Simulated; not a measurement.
# Si2As: one candidate of a structure search, part 2 of 2

Aim: relax a trial structure of Si2As and see where it ends.

DFT PBE, scalar-relativistic, plane waves, PAW. The steps go on from the part before.

## Step 4: Relaxation on the finer mesh

The end of the coarse run is made exact in the group found at a tolerance of 0.06 Å and reduced to its primitive cell.

input.yaml

```yaml
crystal:
  lattice:
    - [6.5499587961, 0.0, 0.0]
    - [0.0, 6.5499587961, 0.0]
    - [0.0, 0.0, 2.6009821713]
  atoms:
    - { symbol: Si, position: [0.8699595306, 0.6300404694, 0.0] }
    - { symbol: Si, position: [0.1300404694, 0.3699595306, 0.0] }
    - { symbol: Si, position: [0.6300404694, 0.1300404694, 0.0] }
    - { symbol: Si, position: [0.3699595306, 0.8699595306, 0.0] }
    - { symbol: As, position: [0.5, 0.5, 0.0] }
    - { symbol: As, position: [0.0, 0.0, 0.0] }
basis:
  ecutwfc: 420
kpoints:
  mp_grid: { grid: [6, 6, 14] }
hamiltonian:
  xc: pbe
scf:
  occupations: { method: gaussian, width: 0.1 }
output:
  forces: true
  stress: true
  eigenvalues: true
  write_density: true
  write_potential: true
  elf: true
  volumetric_format: npy
relax:
  adjacent_minimum: "off"
  f_tol: 0.01
  max_steps: 80
  cell: { stress_tol: 0.05 }
```

Run with:

```
$ dft run input.yaml --threads 1 --pin off --max-ram 2048MiB --backend cpu --events-out ev --progress --plain --runs-dir out
```

Log:

```text
Warning: RAYON_NUM_THREADS=1 ignored (pool sized by the plan → 1); use --threads N
[... 9 set-up lines as earlier in the session ...]
Crystal: 6 atoms, lattice volume = 111.587 Å³
Basis set: ecut = 420 eV, 2181 PW (Γ), exchange–correlation on 90×90×36 points (8 copies of the dense FFT grid, shifted against one another)
Bands: 29, of which v1, the nominal top of the filled ones, is band 23 counted from 1 (22 counted from 0)
[... 1 set-up line as earlier in the session ...]
Space group: P4/mbm (ITA 127), of the structure as read, at distance tolerance 4.8e-5 Å
k-points: 80 of 504
[... 8 set-up lines as earlier in the session ...]
SCF iter   1: F=—  HF=-12253.483388 eV  |F-HF|=—  |Δ(HF+E_count)|=         —  Δρ=2.52e-3  dr2=8.15e-3  ethr=1.77e-3  ⟨swp⟩=6.7  Hψ=10832  notcnv=0
preconditioner: auto → Kerker (q_TF=auto, 2.354 Å⁻¹)  [metal: Δε(μ)=0.026 eV  Ē_g=8.120 eV  σ=0.100 eV  W_gap=0.14  n_scr=20 (ndim 8)  ℏωp=17.9 eV  f_vac=0.000  D(μ)=2.97/eV (n_scr^D=20)]
SCF iter   2: F=—  HF=-12253.482280 eV  |F-HF|=—  |Δ(HF+E_count)|=   1.11e-3  Δρ=1.58e-3  dr2=3.36e-3  ethr=1.77e-5  ⟨swp⟩=1.1  Hψ=2972  notcnv=0
SCF iter   3: F=—  HF=-12253.481776 eV  |F-HF|=—  |Δ(HF+E_count)|=   5.04e-4  Δρ=2.31e-4  dr2=7.89e-5  ethr=7.30e-6  ⟨swp⟩=2.0  Hψ=3114  notcnv=0
SCF iter   4: F=—  HF=-12253.481735 eV  |F-HF|=—  |Δ(HF+E_count)|=   4.06e-5  Δρ=1.32e-4  dr2=2.36e-5  ethr=1.72e-7  ⟨swp⟩=2.0  Hψ=3961  notcnv=0
SCF iter   5: F=—  HF=-12253.481739 eV  |F-HF|=—  |Δ(HF+E_count)|=   3.90e-6  Δρ=4.38e-5  dr2=3.62e-6  ethr=5.14e-8  ⟨swp⟩=2.1  Hψ=3007  notcnv=0
SCF iter   6: F=—  HF=-12253.481740 eV  |F-HF|=—  |Δ(HF+E_count)|=   4.93e-7  Δρ=1.11e-5  dr2=1.36e-7  ethr=7.86e-9  ⟨swp⟩=2.0  Hψ=3066  notcnv=0
SCF iter   7: F=-12253.481740 eV  HF=-12253.481740 eV  |F-HF|=1.32e-9  |Δ(HF+E_count)|=   4.67e-8  Δρ=1.96e-6  dr2=3.91e-9  ethr=2.17e-10  ⟨swp⟩=10.9  Hψ=14274  notcnv=0
SCF 1 converged in 7 iterations: F = -12253.481740 eV  dr2 = 3.91e-9
relax step   1: F+E_penalty+E_count = -12253.48173988 eV  Δ(F+E_penalty+E_count) = +0.000e0 eV  max|allowed force component| = 1.167e-1 eV/Å  Δτ_max = 0.0000 Å  P = +0.030 GPa  Ω = 111.587 Å³  (7 SCF iters, dr2 threshold 1.00e-7 eV, accepted)
Crystal: 6 atoms, lattice volume = 111.841 Å³
Basis set: ecut = 420 eV, 2153 PW (Γ), exchange–correlation on 90×90×36 points (8 copies of the dense FFT grid, shifted against one another)
[... 2 set-up lines as earlier in the session ...]
iter 1 solved again at ethr=8.62e-6 eV; its pass at ethr=3.10e-3 eV (dr2=3.97e-3 eV) is discarded
SCF iter   1: F=—  HF=-12253.522549 eV  |F-HF|=—  |Δ(HF+E_count)|=         —  Δρ=1.46e-3  dr2=3.97e-3  ethr=8.62e-6  ⟨swp⟩=1.6  Hψ=12397  notcnv=0
preconditioner: auto → Kerker (q_TF=auto, 2.353 Å⁻¹)  [metal: Δε(μ)=0.033 eV  Ē_g=8.115 eV  σ=0.100 eV  W_gap=0.18  n_scr=20 (ndim 8)  ℏωp=17.9 eV  f_vac=0.000  D(μ)=2.98/eV (n_scr^D=20)]
SCF iter   2: F=—  HF=-12253.521871 eV  |F-HF|=—  |Δ(HF+E_count)|=   6.78e-4  Δρ=8.79e-4  dr2=1.39e-3  ethr=8.62e-6  ⟨swp⟩=1.0  Hψ=2322  notcnv=0
SCF iter   3: F=—  HF=-12253.521500 eV  |F-HF|=—  |Δ(HF+E_count)|=   3.71e-4  Δρ=8.58e-5  dr2=9.72e-6  ethr=3.03e-6  ⟨swp⟩=2.0  Hψ=3017  notcnv=0
SCF iter   4: F=—  HF=-12253.521464 eV  |F-HF|=—  |Δ(HF+E_count)|=   3.58e-5  Δρ=5.51e-5  dr2=2.74e-6  ethr=1.30e-9  ⟨swp⟩=11.7  Hψ=21832  notcnv=0
SCF iter   5: F=-12253.521465 eV  HF=-12253.521465 eV  |F-HF|=4.78e-8  |Δ(HF+E_count)|=   2.56e-7  Δρ=1.64e-5  dr2=3.19e-7  ethr=1.30e-9  ⟨swp⟩=6.0  Hψ=15469  notcnv=0
SCF 2 converged in 5 iterations: F = -12253.521465 eV  dr2 = 3.19e-7
relax step   2: F+E_penalty+E_count = -12253.52146463 eV  Δ(F+E_penalty+E_count) = -3.972e-2 eV  max|allowed force component| = 2.498e-2 eV/Å  Δτ_max = 0.0129 Å  P = +0.064 GPa  Ω = 111.841 Å³  energy of the carried Pulay correction = -3.463e-5 eV  (5 SCF iters, dr2 threshold 6.00e-7 eV, accepted)
Crystal: 6 atoms, lattice volume = 112.062 Å³
Basis set: ecut = 420 eV, 2177 PW (Γ), exchange–correlation on 90×90×36 points (8 copies of the dense FFT grid, shifted against one another)
iter 1 solved again at ethr=2.52e-6 eV; its pass at ethr=3.10e-3 eV (dr2=1.16e-3 eV) is discarded
SCF iter   1: F=—  HF=-12253.531881 eV  |F-HF|=—  |Δ(HF+E_count)|=         —  Δρ=9.71e-4  dr2=1.18e-3  ethr=2.52e-6  ⟨swp⟩=2.0  Hψ=13387  notcnv=0
preconditioner: auto → Kerker (q_TF=auto, 2.352 Å⁻¹)  [metal: Δε(μ)=0.019 eV  Ē_g=8.116 eV  σ=0.100 eV  W_gap=0.11  n_scr=20 (ndim 8)  ℏωp=17.9 eV  f_vac=0.000  D(μ)=2.56/eV (n_scr^D=12)]
SCF iter   2: F=—  HF=-12253.531661 eV  |F-HF|=—  |Δ(HF+E_count)|=   2.20e-4  Δρ=5.95e-4  dr2=4.53e-4  ethr=2.52e-6  ⟨swp⟩=1.0  Hψ=2320  notcnv=0
SCF iter   3: F=—  HF=-12253.531496 eV  |F-HF|=—  |Δ(HF+E_count)|=   1.65e-4  Δρ=4.52e-5  dr2=1.48e-6  ethr=9.86e-7  ⟨swp⟩=2.0  Hψ=3163  notcnv=0
SCF iter   4: F=-12253.531497 eV  HF=-12253.531497 eV  |F-HF|=2.78e-7  |Δ(HF+E_count)|=   3.70e-7  Δρ=2.17e-5  dr2=4.43e-7  ethr=1.30e-9  ⟨swp⟩=11.1  Hψ=21483  notcnv=0
SCF 3 converged in 4 iterations: F = -12253.531497 eV  dr2 = 4.43e-7
relax step   3: F+E_penalty+E_count = -12253.53149656 eV  Δ(F+E_penalty+E_count) = -1.003e-2 eV  max|allowed force component| = 1.539e-2 eV/Å  Δτ_max = 0.0040 Å  P = +0.128 GPa  Ω = 112.062 Å³  energy of the carried Pulay correction = -6.478e-5 eV  (4 SCF iters, dr2 threshold 6.00e-7 eV, accepted)
Crystal: 6 atoms, lattice volume = 112.460 Å³
iter 1 solved again at ethr=5.98e-8 eV; its pass at ethr=3.10e-3 eV (dr2=2.75e-5 eV) is discarded
SCF iter   1: F=—  HF=-12253.531617 eV  |F-HF|=—  |Δ(HF+E_count)|=         —  Δρ=1.80e-4  dr2=3.11e-5  ethr=5.98e-8  ⟨swp⟩=3.0  Hψ=12715  notcnv=0
preconditioner: auto → Kerker (q_TF=auto, 2.351 Å⁻¹)  [metal: Δε(μ)=0.020 eV  Ē_g=8.099 eV  σ=0.100 eV  W_gap=0.11  n_scr=20 (ndim 8)  ℏωp=17.9 eV  f_vac=0.000  D(μ)=2.52/eV (n_scr^D=12)]
SCF iter   2: F=—  HF=-12253.531585 eV  |F-HF|=—  |Δ(HF+E_count)|=   3.18e-5  Δρ=1.14e-4  dr2=1.30e-5  ethr=5.98e-8  ⟨swp⟩=1.1  Hψ=2327  notcnv=0
SCF iter   3: F=—  HF=-12253.531586 eV  |F-HF|=—  |Δ(HF+E_count)|=   1.07e-6  Δρ=1.28e-5  dr2=2.32e-7  ethr=2.83e-8  ⟨swp⟩=2.2  Hψ=3096  notcnv=0
SCF iter   4: F=—  HF=-12253.531586 eV  |F-HF|=—  |Δ(HF+E_count)|=   1.17e-7  Δρ=5.65e-6  dr2=5.79e-8  ethr=1.60e-10  ⟨swp⟩=9.3  Hψ=16657  notcnv=0
SCF iter   5: F=-12253.531586 eV  HF=-12253.531586 eV  |F-HF|=2.72e-9  |Δ(HF+E_count)|=   1.22e-8  Δρ=2.18e-6  dr2=7.82e-9  ethr=1.26e-10  ⟨swp⟩=8.2  Hψ=15331  notcnv=0
SCF 4 converged in 5 iterations: F = -12253.531586 eV  dr2 = 7.82e-9
relax step   4: F+E_penalty+E_count = -12253.53158586 eV  Δ(F+E_penalty+E_count) = -8.930e-5 eV  max|allowed force component| = 9.568e-3 eV/Å  Δτ_max = 0.0034 Å  P = -0.097 GPa  Ω = 112.460 Å³  energy of the carried Pulay correction = -1.189e-4 eV  (5 SCF iters, dr2 threshold 7.38e-8 eV, accepted)
Crystal: 6 atoms, lattice volume = 112.292 Å³
iter 1 solved again at ethr=1.06e-8 eV; its pass at ethr=3.10e-3 eV (dr2=4.87e-6 eV) is discarded
SCF iter   1: F=—  HF=-12253.531725 eV  |F-HF|=—  |Δ(HF+E_count)|=         —  Δρ=7.46e-5  dr2=5.37e-6  ethr=1.06e-8  ⟨swp⟩=2.5  Hψ=11994  notcnv=0
preconditioner: auto → Kerker (q_TF=auto, 2.351 Å⁻¹)  [metal: Δε(μ)=0.023 eV  Ē_g=8.106 eV  σ=0.100 eV  W_gap=0.13  n_scr=20 (ndim 8)  ℏωp=17.9 eV  f_vac=0.000  D(μ)=2.52/eV (n_scr^D=12)]
SCF iter   2: F=—  HF=-12253.531692 eV  |F-HF|=—  |Δ(HF+E_count)|=   3.26e-5  Δρ=4.69e-5  dr2=2.19e-6  ethr=1.06e-8  ⟨swp⟩=1.1  Hψ=2326  notcnv=0
SCF iter   3: F=—  HF=-12253.531692 eV  |F-HF|=—  |Δ(HF+E_count)|=   7.50e-8  Δρ=5.73e-6  dr2=5.80e-8  ethr=4.76e-9  ⟨swp⟩=2.1  Hψ=3160  notcnv=0
SCF iter   4: F=-12253.531692 eV  HF=-12253.531692 eV  |F-HF|=4.37e-9  |Δ(HF+E_count)|=   1.80e-8  Δρ=3.54e-6  dr2=1.94e-8  ethr=5.24e-11  ⟨swp⟩=7.9  Hψ=14681  notcnv=0
SCF 5 converged in 4 iterations: F = -12253.531692 eV  dr2 = 1.94e-8
relax step   5: F+E_penalty+E_count = -12253.53169233 eV  Δ(F+E_penalty+E_count) = -1.065e-4 eV  max|allowed force component| = 3.484e-5 eV/Å  Δτ_max = 0.0012 Å  P = +0.005 GPa  Ω = 112.292 Å³  energy of the carried Pulay correction = -9.599e-5 eV  (4 SCF iters, dr2 threshold 2.41e-8 eV, accepted)
[... 1 set-up line as earlier in the session ...]
iter 1 solved again at ethr=4.35e-8 eV; its pass at ethr=3.10e-3 eV (dr2=2.00e-5 eV) is discarded
SCF iter   1: F=—  HF=-12253.531920 eV  |F-HF|=—  |Δ(HF+E_count)|=         —  Δρ=1.98e-5  dr2=4.70e-8  ethr=4.35e-8  ⟨swp⟩=3.2  Hψ=16335  notcnv=0
preconditioner: auto → Kerker (q_TF=auto, 2.351 Å⁻¹)  [metal: Δε(μ)=0.024 eV  Ē_g=8.106 eV  σ=0.100 eV  W_gap=0.13  n_scr=20 (ndim 8)  ℏωp=17.9 eV  f_vac=0.000  D(μ)=2.52/eV (n_scr^D=12)]
SCF iter   2: F=—  HF=-12253.531889 eV  |F-HF|=—  |Δ(HF+E_count)|=   3.14e-5  Δρ=1.05e-5  dr2=2.04e-8  ethr=1.02e-10  ⟨swp⟩=2.2  Hψ=4210  notcnv=0
SCF iter   3: F=—  HF=-12253.531889 eV  |F-HF|=—  |Δ(HF+E_count)|=   3.92e-7  Δρ=2.34e-6  dr2=3.27e-9  ethr=4.43e-11  ⟨swp⟩=2.0  Hψ=3373  notcnv=0
SCF iter   4: F=—  HF=-12253.531889 eV  |F-HF|=—  |Δ(HF+E_count)|=   1.20e-8  Δρ=7.79e-7  dr2=6.19e-10  ethr=7.11e-12  ⟨swp⟩=2.0  Hψ=4119  notcnv=0
SCF iter   5: F=-12253.531889 eV  HF=-12253.531889 eV  |F-HF|=1.64e-11  |Δ(HF+E_count)|=   1.56e-9  Δρ=1.75e-7  dr2=2.40e-11  ethr=1.00e-12  ⟨swp⟩=4.8  Hψ=11924  notcnv=0
SCF 6 converged in 5 iterations: F = -12253.531889 eV  dr2 = 2.40e-11
relax step   6: F+E_penalty+E_count = -12253.53188895 eV  Δ(F+E_penalty+E_count) = -1.966e-4 eV  max|allowed force component| = 1.298e-4 eV/Å  Δτ_max = 0.0000 Å  P = +0.008 GPa  Ω = 112.292 Å³  stress off target by 1.14e-2 GPa  SCF on the basis re-selected at this cell (its energy is not comparable with the rows above)  (5 SCF iters)
basis re-selected at this cell: Δ(F+E_penalty+E_count) = -1.966e-4 eV, ΔP = +0.003 GPa vs the last step (what re-selecting the basis moved, of the pressure what is left beyond the Pulay correction that the steps carried, after the strain that the cell walked since its last selection, with what the two solves' SCF thresholds leave and, on support functions, any second-order correction that the steps lacked; it is no measure of the basis error at this ecutwfc). This SCF's stress stands 1.14e-2 GPa from its target on what of the cell is left free (relax.cell.stress_tol is 5.00e-2 GPa) and its largest allowed force component is 1.30e-4 eV/Å (relax.f_tol is 1.00e-2 eV/Å): within both
SCF converged after 5 iterations
Free energy (F): -12253.531889 eV
Harris-Foulkes:  -12253.531889 eV  (|F-HF|=1.64e-11)
Internal energy: -12253.519281 eV  (E = F + TS)
E sigma→0 (E₀):  -12253.525585 eV
Entropy (-TS):   -0.012608 eV (-2.101 meV/atom)
Fermi energy:    9.182468 eV
--- Per-component energies (eV) ---
  E_band       = -452.804267
  E_kinetic    = 364.588731
  E_local      = -4549.844689  (includes V_loc(G=0)·N_el)
  E_nonlocal   = -1238.095486
  E_hartree    = 2430.470430
  E_xc         = -379.221634
  E_vxc        = -345.598725  (∫ρ·V_xc dr)
  E_paw        = -5720.085563  (= ΣΔE_a)
  E_vpaw       = 455.204986  (= ΣTr[D̂ρ^β])
  E_aug_tail   = 0.000041  (compensation charges beyond the density's cutoff)
  E_ewald      = -3161.331111
  E_smearing   = -0.012608  (= −TS)
  E_closure    = -0.000000  (closes the sum)
  Σ components = -12253.531889   (vs F -12253.531889, Δ=0.00e0)
--- Forces (eV/Å), atoms counted from 1 ---
  atom   1  Si     0.00012980    -0.00012980     0.00000000
  atom   2  Si    -0.00012980     0.00012980     0.00000000
  atom   3  Si    -0.00012980    -0.00012980     0.00000000
  atom   4  Si     0.00012980     0.00012980     0.00000000
  atom   5  As    -0.00000000    -0.00000000     0.00000000
  atom   6  As     0.00000000    -0.00000000     0.00000000
  max |Σ_I F_I| component: 2.78e-17 eV/Å
--- Stress (GPa, compression-positive) ---
        0.005893       0.000000       0.000000
        0.000000       0.005893       0.000000
        0.000000       0.000000       0.011369
  P = ⅓ Tr σ = 0.0077 GPa (0.077 kbar)
--- Band table (eV; the first three rows and the last of 80) ---
  k-point 0: bands = ["-27.1420", "-27.1419", "-27.0202", "-27.0199", "-27.0118", "-27.0116", "-27.0083", "-27.0083", "-27.0082", "-27.0082", "-5.2017", "-4.2546", "-1.1033", "-0.1733", "-0.1225", "-0.1225", "3.1355", "3.1355", "5.2106", "7.9172", "8.7098", "8.7098", "9.1947", "10.9084", "11.5957", "11.5957", "13.0438", "13.0438", "13.3048"]
  k-point 1: bands = ["-27.1336", "-27.1335", "-27.0199", "-27.0196", "-27.0115", "-27.0113", "-27.0111", "-27.0111", "-27.0111", "-27.0111", "-5.0891", "-4.1427", "-0.9914", "-0.0620", "-0.0105", "-0.0105", "3.2416", "3.2416", "5.3145", "8.0123", "8.7990", "8.7990", "9.2937", "10.9878", "11.6943", "11.6943", "13.1426", "13.1426", "13.4042"]
  k-point 2: bands = ["-27.1098", "-27.1097", "-27.0190", "-27.0189", "-27.0189", "-27.0189", "-27.0189", "-27.0187", "-27.0107", "-27.0105", "-4.7521", "-3.8075", "-0.6563", "0.2710", "0.3240", "0.3240", "3.5566", "3.5566", "5.6237", "8.2917", "9.0464", "9.0464", "9.5886", "11.1413", "11.6005", "11.9793", "11.9793", "13.2168", "13.4354"]
  k-point 79: bands = ["-27.0647", "-27.0647", "-27.0647", "-27.0647", "-27.0139", "-27.0139", "-27.0059", "-27.0059", "-26.9705", "-26.9705", "-0.3545", "-0.3545", "2.5323", "2.5323", "3.0168", "3.0168", "4.4382", "4.4382", "7.2079", "7.2079", "7.5682", "7.5682", "7.7163", "7.7163", "7.8720", "7.8720", "10.9778", "10.9778", "12.7899"]
--- Relaxed structure (5 steps of the walk, 5 accepted, 1 SCFs on fresh bases) ---
  F+E_penalty+E_count = -12253.53188895 eV   max|allowed force component| = 1.298e-4 eV/Å   (the final SCF, on the basis selected at the relaxed cell)
  cell:  # Å, volume = 112.2918 Å³
    - [6.65061197408752, 2.6202388596946494e-34, 0.0]
    - [1.3101194298473248e-33, 6.65061197408752, 0.0]
    - [0.0, 0.0, 2.538779120997955]
  atoms:
    - { symbol: Si, position: [0.8720078906903798, 0.6279921093096202, 0.0] }
    - { symbol: Si, position: [0.12799210930962007, 0.3720078906903798, 0.0] }
    - { symbol: Si, position: [0.6279921093096202, 0.12799210930962007, 0.0] }
    - { symbol: Si, position: [0.3720078906903798, 0.8720078906903798, 0.0] }
    - { symbol: As, position: [0.5, 0.5, 0.0] }
    - { symbol: As, position: [8.27640452586524e-21, -2.0139251012939635e-19, 0.0] }
```

Run time: 1.9 min. Hardware: 1 thread of Arm Neoverse V1, shared host; peak memory 0.49 GiB.

Step by step:

```
step  energy from step 1 (eV/cell)  largest force component (eV/Å)  pressure (GPa)  volume (Å³)
   1                        0.0000                          0.1167            0.03       111.59
   2                       -0.0397                          0.0250            0.06       111.84
   3                       -0.0498                          0.0154            0.13       112.06
   4                       -0.0498                          0.0096           -0.10       112.46
   5                       -0.0500                          0.0000            0.01       112.29
   6                       -0.0501                          0.0001            0.01       112.29
```

Step 1 is the start. Step 6 repeats the geometry before it on a plane-wave basis chosen anew for that cell, so its energy need not be comparable with the rows above.

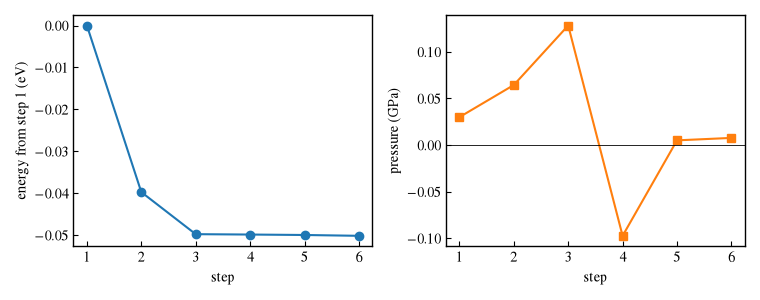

Energy and pressure along the relaxation.

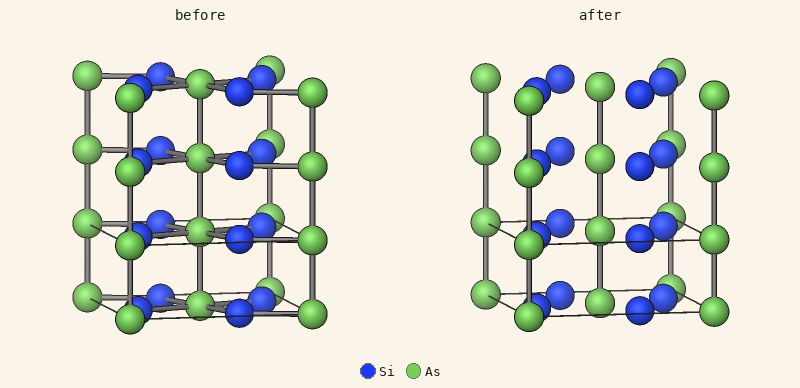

Before and after, at one scale.

|  | before | after | change |
| --- | --- | --- | --- |
| a (Å) | 6.550 | 6.651 | +1.5 % |
| b (Å) | 6.550 | 6.651 | +1.5 % |
| c (Å) | 2.601 | 2.539 | -2.4 % |
| volume (Å³/atom) | 18.60 | 18.72 | +0.6 % |
| shortest distance (Å) | 2.409 | 2.408 | -0.1 % |
| space group (0.01 Å) | P4/mbm | P4/mbm | same |

The run keeps the 16 symmetry operations of the start, so it could not have lowered the symmetry.

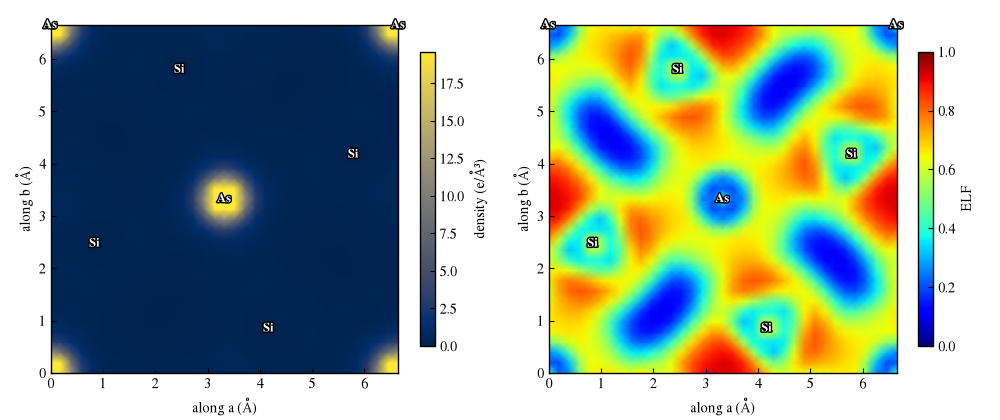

Density (left) and ELF (right) in a lattice plane of the grid's cell (edges 6.65 and 6.65 Å, at 0.000 of the third edge), which holds Si and As. Only atoms in the plane are labelled; the density scale stops at 19.61 e/Å³. Both are smooth fields of the valence electrons: close to the nuclei they are not physical.

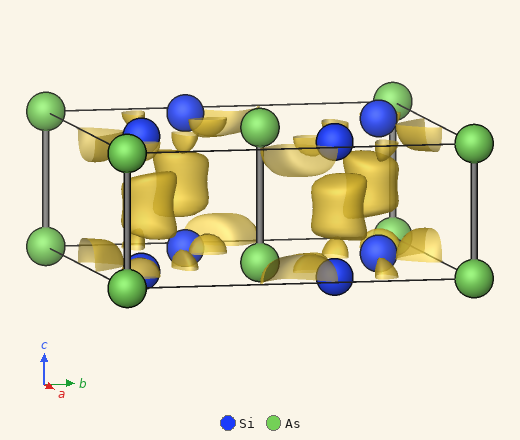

Surface of ELF = 0.76, drawn in one cell.

Maxima of ELF outside the ion cores: 0.92 on the Si–Si line, 1.2 Å from Si; 0.82 on the Si–As line, 0.9 Å from Si; 0.66 on the As–As line, 1.2 Å from As.

## Step 5: A run with other settings

input.yaml

```yaml
crystal:
  lattice:
    - [6.6506119741, 0.0, 0.0]
    - [0.0, 6.6506119741, 0.0]
    - [0.0, 0.0, 2.538779121]
  atoms:
    - { symbol: Si, position: [0.8720078907, 0.6279921093, 0.0] }
    - { symbol: Si, position: [0.1279921093, 0.3720078907, 0.0] }
    - { symbol: Si, position: [0.6279921093, 0.1279921093, 0.0] }
    - { symbol: Si, position: [0.3720078907, 0.8720078907, 0.0] }
    - { symbol: As, position: [0.5, 0.5, 0.0] }
    - { symbol: As, position: [0.0, 0.0, 0.0] }
basis:
  ecutwfc: 420
kpoints:
  mp_grid: { grid: [6, 6, 14] }
hamiltonian:
  xc: pbe
scf:
  occupations: { method: gaussian, width: 0.1 }
  max_iter: 100
output:
  forces: true
  EIGENVALUES: true
  stress: true
```

Run with:

```
$ dft run input.yaml --threads 1 --pin off --max-ram 2048MiB --backend cpu --events-out ev --progress --plain --runs-dir out
```

Log:

```text
Error: YAML parse error: error: line 24 column 3: unknown field `EIGENVALUES`, expected one of write_density, write_potential, write_potential_components, volumetric_format, write_bands, fatbands, populations, hubbard, elf, band_densities, bader, dos, optics, efg, charged_corrections, wannier, polarization, topological_invariants, transmission, current_voltage, crpa, pair_interaction, rpa_energy, embedding, core_levels, xc_energy_on_converged_density, boltztrap, local_orbitals, orbitals, eigenstates, states_by_energy, atomic_orbital_hamiltonian, active_space, given_orbital_levels, support_matrices, forces, stress, cutoff_correction, eigenvalues, band_residual_tolerance, publish_guard_bands
  --> <input>:24:3
   |
22 | output:
23 |   forces: true
24 |   EIGENVALUES: true
   |   ^ unknown field `EIGENVALUES`, expected one of write_density, write_potential, write_potential_components, volumetric_format, write_bands, fatbands, populations, hubbard, elf, band_densities, bader, dos, optics, efg, charged_corrections, wannier, polarization, topological_invariants, transmission, current_voltage, crpa, pair_interaction, rpa_energy, embedding, core_levels, xc_energy_on_converged_density, boltztrap, local_orbitals, orbitals, eigenstates, states_by_energy, atomic_orbital_hamiltonian, active_space, given_orbital_levels, support_matrices, forces, stress, cutoff_correction, eigenvalues, band_residual_tolerance, publish_guard_bands
25 |   stress: true
   |
```

It took 0.02 s on 1 thread of Arm Neoverse V1, shared host; peak memory 0.022 GiB.

## Step 6: Diagnosis

Nothing was computed: the input was turned down at the start. It says: «line 24 column 3: unknown field `EIGENVALUES`, expected one of write_density, write_potential, write_potential_components, volumetric_format, ...»

In the input, output.EIGENVALUES is true. One keyword is written wrongly, so the input can't be read.

The cure: write the keyword in its listed form.

## Step 7: Results

What follows sums up all 2 parts. Changes of volume or cell count from the first structure of part 1.

| quantity | value |
| --- | --- |
| symmetry at the end (tolerance 0.05 Å) | space group P4/mbm (No. 127) |
| conventional cell | a = 6.651 Å, b = 6.651 Å, c = 2.539 Å, α = 90.00°, β = 90.00°, γ = 90.00° |
| volume | 18.72 Å³/atom |
| energy over the elements | +0.33 eV/atom |
| gap on the mesh | none (metal) |

In words: The space group P4/mbm (No. 127) is kept, and the volume per atom grows by 30.7 % from the first guess. With a positive formation energy it can't be a ground state. No finished test with a distortion of lower symmetry is shown, so the end may be a saddle point.
